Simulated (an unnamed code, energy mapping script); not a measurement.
# CrPdO2: exchange couplings from total energies

Wanted: the magnetic order of CrPdO2, its couplings and an estimate of its ordering temperature, by PBEsol+U (1.16 eV).

Program: the unnamed code. Level of theory: PBEsol with U = 1.16 eV on Cr d, ortho-atomic projectors; plane waves, U on orthogonalised atomic orbitals unless named otherwise, collinear spin, no spin–orbit coupling. Results are calculated unless marked as measured.

## (1) The starting structure

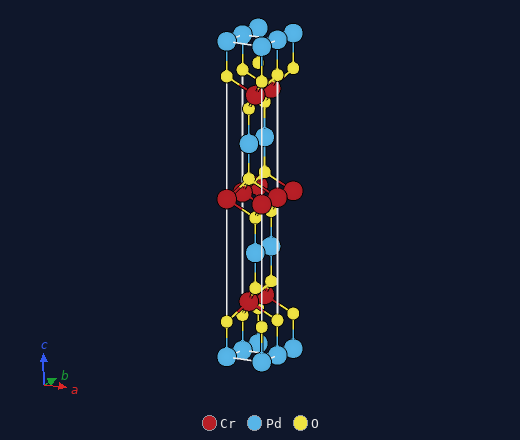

Start, viewed slightly off an axis; chromium red, palladium blue, oxygen yellow. 1×2×1 cells are drawn. This picture shows the conventional cell, with its axes. Some periodic images of atoms are drawn too.

The cell comes from a database of computed structures, and need not be the one that the compound takes in experiment.

A Hubbard U penalises fractional filling of the shell. It raises the cost of virtual hops to the neighbours, so couplings that rest on such hops usually weaken.

## (2) A first run with parallel moments

One run in the crystal's own cell, under PBEsol with U = 2.8 eV on Cr d, ortho-atomic projectors, shows which elements keep a moment. Transition or f elements with 0.3 μB or more enter the spin model; moments induced on other atoms do not.

File input.yaml:

```yaml
crystal:
  lattice:
    - [1.47205629, 0.849892095, 6.01939764]
    - [-1.47205629, 0.849892095, 6.01939764]
    - [0.0, -1.699784191, 6.01939764]
  atoms:
    - { symbol: Cr, position: [0.5, 0.5, 0.5], spin: 3.0 }
    - { symbol: Pd, position: [0.0, 0.0, 0.0] }
    - { symbol: O, position: [0.88867409, 0.88867409, 0.88867409] }
    - { symbol: O, position: [0.11132591, 0.11132591, 0.11132591] }
magnetization:
  spin_polarized: true
kpoints:
  mp_grid: { grid: [10, 10, 10] }
hamiltonian:
  xc: pbesol
  hubbard:
    sites: [{ species: Cr, l: d, u_eff: 2.8 }]
    projectors: ortho-atomic
scf:
  occupations: { method: fermi_dirac, width: 0.05 }
output:
  eigenvalues: true
```

The run is started by

```
$ dft run input.yaml --threads 4 --pin off --max-ram 8192MiB --backend cpu --events-out ev --progress --plain --runs-dir out
```

Numbers of over 12 decimals in the logs are rounded to 6 here.

What it wrote:

```text
basis.fft_grid_basis auto: the FFT boxes are laid along the combinations [[1, 0, -1], [0, 1, -1], [0, 0, 1]] of the cell's own vectors, 2.944, 2.944 and 6.255 Å long. The dense box has 20×20×45 points. Along the cell's own vectors, as sized, it would have 45×45×45, 5.06 times as many. Of the 12 symmetry operations that the crystal satisfies within crystal.symmetry.tolerance (time reversal apart; of a slab, those that [...]
Engine: dft, aarch64-unknown-linux-gnu
Pseudopotentials: kind: paw
Pseudopotential: Cr, paw, valence charge 14, recommended cutoff 420 eV (normal), Cr.paw
Pseudopotential: Pd, paw, valence charge 18, recommended cutoff 420 eV (normal), Pd.paw
Pseudopotential: O, paw, valence charge 6, recommended cutoff 420 eV (normal), O.paw
Functional definition: PBEsol
  exchange = pbesol_x
  correlation = pbesol_c
Crystal: 4 atoms, lattice volume = 45.185 Å³
Basis set: ecut = 420 eV, 885 PW (Γ), FFT grids on a1−a3, a2−a3, a3
Bands: 29, of which v1, the nominal top of the filled ones, is band 22 counted from 1 (21 counted from 0)
Symmetry: 12 space group operations
Space group: R-3m (ITA 166), of the structure as read, at distance tolerance 3.6e-5 Å
Magnetic group: BNS 166.97 (UNI 1327), of the structure as read, at distance tolerance 3.6e-5 Å
k-points: 116 of 1000
Non-local potential: Cr, projectors of the file, l = 0: 3, l = 1: 2, l = 2: 3, l = 3: 1
Non-local potential: Pd, projectors of the file, l = 0: 2, l = 1: 2, l = 2: 2, l = 3: 1
Non-local potential: O, projectors of the file, l = 0: 2, l = 1: 2, l = 2: 1
PAW form: soft (Blöchl's): semilocal exchange-correlation on the pseudo side does not see the compensation charge
PAW frozen core: Cr, regenerated for the run's functional, and the local potential with it (the file was generated under x = pbe(κ = 0.804, μ = 0.219515), c = pbe(β = 0.066725))
PAW frozen core: Pd, regenerated for the run's functional, and the local potential with it (the file was generated under x = pbe(κ = 0.804, μ = 0.219515), c = pbe(β = 0.066725))
PAW frozen core: O, regenerated for the run's functional, and the local potential with it (the file was generated under x = pbe(κ = 0.804, μ = 0.219515), c = pbe(β = 0.066725))
PAW one-centre angular grid: Cr, 590 points (default); XC on 64 Gauss nodes
PAW one-centre angular grid: Pd, 590 points (default); XC on 64 Gauss nodes
PAW one-centre angular grid: O, 110 points (default); XC on 64 Gauss nodes
Initial density: superposition of atomic densities (chi_scale 0.1, normalization cell, long waves kept (reshape's long-wave potential 0.23 eV rms))
Starting moments: Σ|m| = 3 μB on 1 of 4 sites
Initial wavefunctions: pseudopotential atomic-orbital guess
[...]
SCF iter  10: F=—  HF=-11376.171702 eV  |F-HF|=—  |Δ(HF+E_count)|=   3.45e-5  Δρ=2.26e-4 (↑2.26e-4 ↓6.21e-5)  dr2=1.37e-5  dr2_m=6.71e-6  M=2.856 μB ∫|m|=3.195 μB  β_m=0.75  ethr=2.86e-7  ⟨swp⟩=2.0  Hψ=11086  notcnv=0  defer=303
SCF iter  11: F=—  HF=-11376.171702 eV  |F-HF|=—  |Δ(HF+E_count)|=   1.92e-8  Δρ=5.88e-5 (↑5.32e-5 ↓5.88e-5)  dr2=5.17e-6  dr2_m=3.82e-7  M=2.856 μB ∫|m|=3.193 μB  β_m=0.69  ethr=3.11e-8  ⟨swp⟩=2.1  Hψ=10440  notcnv=0  defer=303
SCF iter  12: F=—  HF=-11376.171701 eV  |F-HF|=—  |Δ(HF+E_count)|=   6.58e-7  Δρ=2.21e-5 (↑2.21e-5 ↓1.64e-5)  dr2=9.20e-7  dr2_m=8.41e-8  M=2.856 μB ∫|m|=3.193 μB  β_m=0.80  ethr=1.18e-8  ⟨swp⟩=2.4  Hψ=9890  notcnv=0  defer=303
SCF iter  13: F=—  HF=-11376.171701 eV  |F-HF|=—  |Δ(HF+E_count)|=   5.03e-9  Δρ=8.52e-6 (↑6.06e-6 ↓8.52e-6)  dr2=2.10e-7  dr2_m=6.65e-9  M=2.856 μB ∫|m|=3.193 μB  β_m=0.88  ethr=2.09e-9  ⟨swp⟩=1.5  Hψ=7116  notcnv=0  defer=303
SCF iter  14: F=-11376.171701 eV  HF=-11376.171701 eV  |F-HF|=6.65e-8  |Δ(HF+E_count)|=   2.80e-8  Δρ=4.56e-6 (↑4.56e-6 ↓3.21e-6)  dr2=7.38e-8  dr2_m=1.55e-9  M=2.856 μB ∫|m|=3.193 μB  ethr=2.27e-10  ⟨swp⟩=6.7  Hψ=17754  notcnv=0
SCF 1 converged in 14 iterations: F = -11376.171701 eV  dr2 = 7.38e-8
[...]
SCF converged after 14 iterations
Magnetization: 2.8561 μB (23.4281 up, 20.5719 down)
Absolute magnetization: 3.1934 μB (∫|ρ↑−ρ↓|, with the PAW one-centre terms)
Spin contamination: 0.1600 ħ² per cell (⟨S²⟩ above its minimum at these occupations)
Per-site moments (μB) at R_I (Å): [(2.425902, 0.813365), (-0.060394, 0.829267), (-0.032495, 0.813365), (-0.032495, 0.813365)]
Free energy (F): -11376.171701 eV
Harris-Foulkes:  -11376.171701 eV  (|F-HF|=6.65e-8)
Internal energy: -11376.162979 eV  (E = F + TS)
E sigma→0 (E₀):  -11376.167340 eV
Entropy (-TS):   -0.008722 eV (-2.181 meV/atom)
Fermi energy:    13.447517 eV
--- Per-component energies (eV) ---
  E_band       = -437.103744
  E_kinetic    = 1201.588788
  E_local      = -4197.728811  (includes V_loc(G=0)·N_el)
  E_nonlocal   = 399.426479
  E_hartree    = 1686.953418
  E_xc         = -449.087164
  E_vxc        = -571.917366  (∫ρ·V_xc dr)
  E_hubbard    = 1.595802  (on-site DFT+U / exact-exchange correction)
  E_vhub       = -2.970861  (the Hubbard potential's part of the band-sum identity)
  E_paw        = -5157.621442  (= ΣΔE_a)
  E_vpaw       = -639.409286  (= ΣTr[D̂ρ^β])
  E_aug_tail   = 0.005625  (compensation charges beyond the density's cutoff)
  E_ewald      = -4861.828773
  E_core_change = 0.533099  (= ΣΔE_core)
  E_smearing   = -0.008722  (= −TS)
  E_closure    = -0.000000  (closes the sum)
  Σ components = -11376.171701   (vs F -11376.171701, Δ=0.00e0)
--- Band table (eV; the first three rows and the last of 232) ---
  k-point 0 ↑: bands = [... 18 lower, 10.9494, 11.2835, 11.2835, 12.0345, 12.1995, 12.1995, 16.2991, 16.7519, ... 3 higher]
  k-point 1 ↑: bands = [... 18 lower, 11.3387, 11.3459, 11.4280, 12.0515, 12.1425, 12.3253, 16.3869, 16.5723, ... 3 higher]
  k-point 2 ↑: bands = [... 18 lower, 11.3912, 11.4764, 11.8198, 12.0298, 12.2538, 12.5802, 16.0269, 16.5689, ... 3 higher]
  k-point 115 ↓: bands = [... 18 lower, 11.1762, 12.8451, 12.8451, 16.3182, 16.3182, 17.0543, 17.5786, 18.2255, ... 3 higher]
Occupation matrices written to <dir>
```

Run time: 6.1 s. Hardware: 4 threads of Arm Neoverse V2, shared host; peak memory 0.54 GiB.

Spin moment in the sphere by atom:

```
atom  spin moment in the sphere (μB)
 Cr1                            2.43
 Pd2                           -0.06
  O3                           -0.03
  O4                           -0.03
```

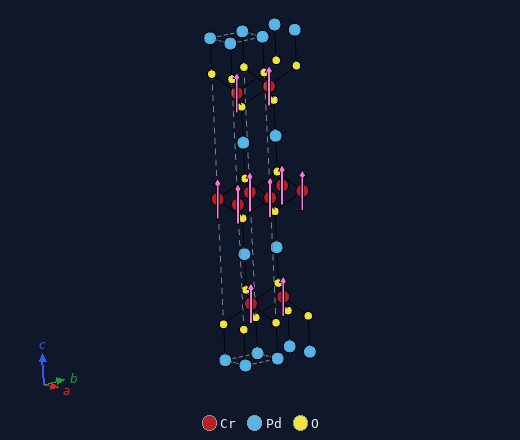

Spin moment in the sphere as arrows, the longest 2.43 μB. Up and down stand for the sign. Arrows give size and sign along the axis of quantisation, drawn up and down the page. 1×2×1 conventional cells are drawn. Some periodic images of atoms are drawn too.

The run ends ferromagnetic; Cr carries the moments.

## (3) A run to fix the orbital filling

A corrected shell can settle in several orbital fillings. One parallel run, with an occupation width a fifth wider than the orders use, therefore is to supply the occupation matrices. All orders start from them.

input.yaml, the sections that differ from step 2:

```yaml
kpoints:
  mp_grid: { grid: [15, 15, 15] }
hamiltonian:
  xc: pbesol
  hubbard:
    sites: [{ species: Cr, l: d, u_eff: 1.16 }]
    projectors: ortho-atomic
scf:
  occupations: { method: fermi_dirac, width: 0.06 }
# crystal, magnetization, output: as in step 2
```

What it wrote:

```text
[...]
Crystal: 4 atoms, lattice volume = 45.185 Å³
Basis set: ecut = 420 eV, 885 PW (Γ), FFT grids on a1−a3, a2−a3, a3
Bands: 29, of which v1, the nominal top of the filled ones, is band 22 counted from 1 (21 counted from 0)
Symmetry: 12 space group operations
[...]
k-points: 344 of 3375
[...]
Starting moments: Σ|m| = 3 μB on 1 of 4 sites
[...]
SCF iter   1: F=—  HF=-11377.483721 eV  |F-HF|=—  |Δ(HF+E_count)|=         —  Δρ=7.08e-2 (↑7.08e-2 ↓6.47e-2)  dr2=1.02e1  dr2_m=1.95e-1  M=2.892 μB ∫|m|=3.208 μB  β_m=1.00  ethr=3.10e-3  ⟨swp⟩=5.6  Hψ=70658  notcnv=0
[...]
SCF iter  16: F=-11377.147158 eV  HF=-11377.147158 eV  |F-HF|=3.18e-8  |Δ(HF+E_count)|=   7.36e-8  Δρ=3.70e-6 (↑3.70e-6 ↓3.30e-6)  dr2=4.24e-8  dr2_m=2.77e-9  M=2.902 μB ∫|m|=3.036 μB  ethr=2.27e-10  ⟨swp⟩=5.4  Hψ=60698  notcnv=0
SCF 1 converged in 16 iterations: F = -11377.147158 eV  dr2 = 4.24e-8
[...]
SCF converged after 16 iterations
Magnetization: 2.9020 μB (23.4510 up, 20.5490 down)
Absolute magnetization: 3.0399 μB (∫|ρ↑−ρ↓|, with the PAW one-centre terms)
[...]
Per-site moments (μB) at R_I (Å): [(2.367101, 0.813365), (0.00108818, 0.829267), (-0.010275, 0.813365), (-0.010275, 0.813365)]
Free energy (F): -11377.147158 eV
[...]
Internal energy: -11377.137198 eV  (E = F + TS)
E sigma→0 (E₀):  -11377.142178 eV
Entropy (-TS):   -0.009960 eV (-2.490 meV/atom)
Fermi energy:    13.484923 eV
[...]
--- Band table (eV; the first three rows and the last of 688) ---
  k-point 0 ↑: bands = [... 18 lower, 11.2130, 11.6995, 11.6995, 12.2718, 12.2718, 12.5602, 16.2969, 16.6684, ... 3 higher]
  k-point 1 ↑: bands = [... 18 lower, 11.3000, 11.7362, 11.7532, 12.2813, 12.3661, 12.5744, 16.3664, 16.5487, ... 3 higher]
  k-point 2 ↑: bands = [... 18 lower, 11.5058, 11.6729, 11.8071, 12.3312, 12.5974, 12.6320, 16.2108, 16.5635, ... 3 higher]
  k-point 343 ↓: bands = [... 18 lower, 11.2978, 12.7691, 12.8190, 15.6800, 15.7756, 16.5685, 17.3624, 17.9206, ... 3 higher]
Occupation matrices written to <dir>
```

Run time: 20 s. Hardware: 4 threads; peak memory 0.95 GiB; 76 s of CPU time.

This step gave:

```
final state                       : ferromagnetic
electrons in the corrected shells : 4.444 e
largest moment                    : 2.367 μB
```

## (4) Order 1: parallel, cell A of 8 atoms

Each cell gets its own parallel run on the same mesh, so that most of the mesh error cancels in the differences.

File input.yaml:

```yaml
crystal:
  lattice:
    - [-1.47205629, 2.549676286, 0.0]
    - [-4.41616887, -2.549676286, 0.0]
    - [1.47205629, 0.849892095, 6.01939764]
  atoms:
    - { symbol: Cr, position: [0.5, 0.0, 0.5], spin: 3.0 }
    - { symbol: Cr, position: [0.0, 0.5, 0.5], spin: 3.0 }
    - { symbol: Pd, position: [0.5, 0.5, 0.0] }
    - { symbol: Pd, position: [0.0, 0.0, 0.0] }
    - { symbol: O, position: [0.5, 0.38867409, 0.66602227] }
    - { symbol: O, position: [0.0, 0.88867409, 0.66602227] }
    - { symbol: O, position: [0.5, 0.61132591, 0.33397773] }
    - { symbol: O, position: [0.0, 0.11132591, 0.33397773] }
magnetization:
  spin_polarized: true
kpoints:
  mp_grid: { grid: [13, 8, 7] }
hamiltonian:
  xc: pbesol
  hubbard:
    sites:
      - { species: Cr, l: d, u_eff: 1.16 }
      - { site: 0, l: d, u_eff: 1.16, starting_ns: [{ spin: up, occupation_matrix: cr1_major }, { spin: down, occupation_matrix: cr1_minor }] }
      - { site: 1, l: d, u_eff: 1.16, starting_ns: [{ spin: up, occupation_matrix: cr1_major }, { spin: down, occupation_matrix: cr1_minor }] }
    projectors: ortho-atomic
    occupation_matrices:
      cr1_major:
        matrix:
          - [0.968, 0.0, 0.0, 0.0, 0.0]
          - [0.0, 0.573, 0.0, 0.0, -0.287]
          - [0.0, 0.0, 0.573, -0.287, 0.0]
          - [0.0, 0.0, -0.287, 0.754, 0.0]
          - [0.0, -0.287, 0.0, 0.0, 0.754]
      cr1_minor:
        matrix:
          - [0.096, 0.0, 0.0, 0.0, 0.0]
          - [0.0, 0.199, 0.0, 0.0, 0.072]
          - [0.0, 0.0, 0.199, 0.072, 0.0]
          - [0.0, 0.0, 0.072, 0.163, 0.0]
          - [0.0, 0.072, 0.0, 0.0, 0.163]
scf:
  occupations: { method: fermi_dirac, width: 0.05 }
output:
  eigenvalues: true
  write_density: true
  write_potential: true
  elf: true
  volumetric_format: npy
```

What it wrote:

```text
[...]
Crystal: 8 atoms, lattice volume = 90.370 Å³
Basis set: ecut = 420 eV, 1759 PW (Γ)
Bands: 57, of which v1, the nominal top of the filled ones, is band 44 counted from 1 (43 counted from 0)
Symmetry: 8 space group operations
[...]
k-points: 203 of 728
[...]
Starting moments: Σ|m| = 6 μB on 2 of 8 sites
[...]
SCF iter   1: F=—  HF=-22755.341675 eV  |F-HF|=—  |Δ(HF+E_count)|=         —  Δρ=6.82e-2 (↑6.82e-2 ↓6.28e-2)  dr2=1.58e1  dr2_m=4.98e-1  M=5.737 μB ∫|m|=6.140 μB  β_m=0.30  ethr=3.10e-3  ⟨swp⟩=5.9  Hψ=77169  notcnv=0  defer=33
[...]
SCF iter  15: F=—  HF=-22754.294171 eV  |F-HF|=—  |Δ(HF+E_count)|=   5.21e-5  Δρ=1.52e-4 (↑1.41e-4 ↓1.52e-4)  dr2=1.79e-7  dr2_m=1.77e-5  M=5.872 μB ∫|m|=6.101 μB  β_m=0.30  ethr=4.95e-10  ⟨swp⟩=2.1  Hψ=38195  notcnv=0  defer=2101
[...]
spin-set hold released at iteration 15 (settled: charge residual and site-moment steps within their bounds): the magnetisation degrees of freedom join the quasi-Newton model from the next iteration; the mixer history was flushed
SCF iter  16: F=—  HF=-22754.294200 eV  |F-HF|=—  |Δ(HF+E_count)|=   2.86e-5  Δρ=1.26e-4 (↑1.26e-4 ↓1.23e-4)  dr2=2.32e-8  dr2_m=1.28e-5  M=5.872 μB ∫|m|=6.100 μB  β_m=0.65  ethr=1.14e-10  ⟨swp⟩=9.5  Hψ=74081  notcnv=0
[...]
SCF iter  19: F=-22754.294236 eV  HF=-22754.294236 eV  |F-HF|=2.67e-8  |Δ(HF+E_count)|=   8.02e-8  Δρ=7.45e-6 (↑7.45e-6 ↓2.23e-6)  dr2=3.54e-8  dr2_m=1.44e-8  M=5.873 μB ∫|m|=6.096 μB  ethr=2.64e-11  ⟨swp⟩=1.9  Hψ=71647  notcnv=0
SCF 1 converged in 19 iterations: F = -22754.294236 eV  dr2 = 3.54e-8
[...]
SCF converged after 19 iterations
Magnetization: 5.8726 μB (46.9363 up, 41.0637 down)
Absolute magnetization: 6.1017 μB (∫|ρ↑−ρ↓|, with the PAW one-centre terms)
[...]
Per-site moments (μB) at R_I (Å): [(2.368629, 0.813365), (2.368629, 0.813365), (0.023080, 0.829267), (0.023080, 0.829267), (-0.00896023, 0.813365), (-0.00896023, 0.813365), (-0.00896023, 0.813365), (-0.00896023, 0.813365)]
Free energy (F): -22754.294236 eV
[...]
Internal energy: -22754.282584 eV  (E = F + TS)
E sigma→0 (E₀):  -22754.288410 eV
Entropy (-TS):   -0.011652 eV (-1.456 meV/atom)
Fermi energy:    13.453289 eV
[...]
--- Specified on-site occupations, and those of the state reported ---
  electrons in the specified blocks: 8.8840 specified, 8.8867 found
  site 0 (l=d) ↑: largest change of an orbital's occupation 0.0014; electrons 3.6220 specified, 3.6240 found; spectral distance 0.0015
[...]
site 0 (l=d) ↓: largest change of an orbital's occupation 0.0010; electrons 0.8200 specified, 0.8193 found; spectral distance 0.0012
[...]
--- Band table (eV; the first three rows and the last of 406) ---
  k-point 0 ↑: bands = [... 40 lower, 11.9471, 12.2647, 12.2679, 12.5498, 12.5579, 12.8413, 13.0785, 14.1824, ... 9 higher]
  k-point 1 ↑: bands = [... 40 lower, 12.0308, 12.3674, 12.3710, 12.5496, 12.7141, 12.8427, 13.0785, 14.1896, ... 9 higher]
  k-point 2 ↑: bands = [... 40 lower, 12.2097, 12.5491, 12.6163, 12.6201, 12.8505, 12.9522, 13.0785, 14.2104, ... 9 higher]
  k-point 202 ↓: bands = [... 40 lower, 13.7415, 13.8075, 15.6692, 15.7681, 16.6190, 16.6997, 16.7189, 16.7198, ... 9 higher]
Occupation matrices written to <dir>
```

The job ended after 69 s (4 threads; peak memory 1.7 GiB; 4.5 min of CPU time).

Spin moment in the sphere by atom:

```
atom  spin moment in the sphere (μB)
 Cr1                            2.37
 Cr2                            2.37
 Pd3                            0.02
 Pd4                            0.02
  O5                           -0.01
  O6                           -0.01
  O7                           -0.01
  O8                           -0.01
```

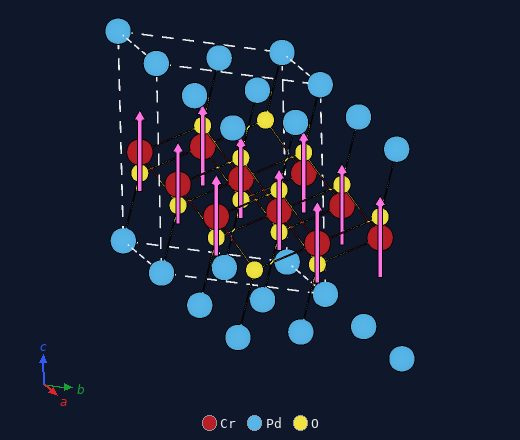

Spin moment in the sphere as arrows, the longest 2.37 μB. Up and down stand for the sign. Arrows give size and sign along the axis of quantisation, drawn up and down the page. Bonds to atoms that aren't drawn are left out. 3×1×1 cells are drawn. Some periodic images of atoms are drawn too.

The run ends ferromagnetic.

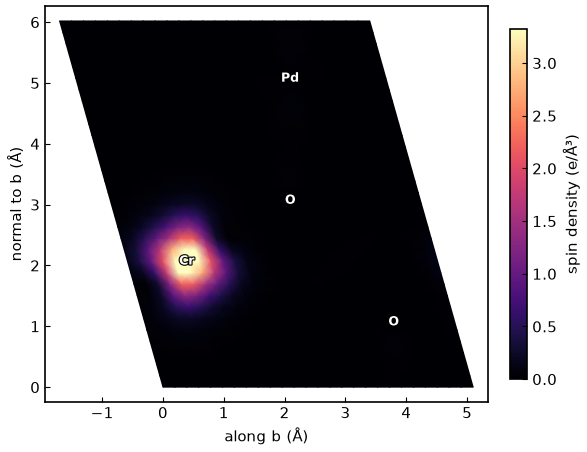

Spin density in the bc plane at fractional x = 0.000, with atoms of Cr and Pd and O within 0.2 Å of it. The map starts off the cell's origin, so that atoms lie inside it.

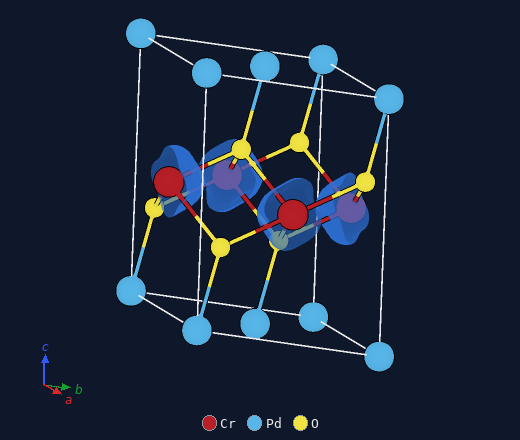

Surface of spin density = 0.36 e/Å³, which holds about 70 % of the integral of its size. Bonds to atoms that aren't drawn are left out.

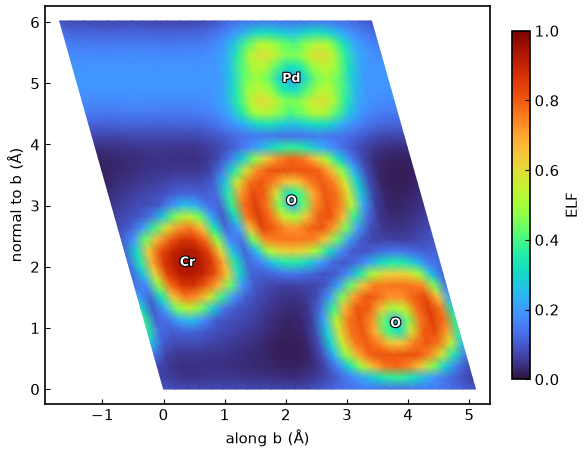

ELF in the bc plane at fractional x = 0.000, with atoms of Cr and Pd and O within 0.2 Å of it. It is the smooth field of the valence electrons, not physical close to the nuclei. The map starts off the cell's origin, so that atoms lie inside it.

(Part 1 of 3 ends here.)

[Logs and program files are shortened in this print: banners, set-up blocks, solver, clock and traceback lines can be left out without a mark of their own.]

[Logs are printed without paths, hosts, clocks, repeated set-up lines and the standing remarks that a program may print on its own settings, such as how far it seeks lower states.]

[Hosts, paths, dates, database ids (printed as entryN), source tags and the programs' standing remarks are cut or masked in the printed files.]

[Where a cell is said to come from a database of computed structures, the database is the Materials Project.]
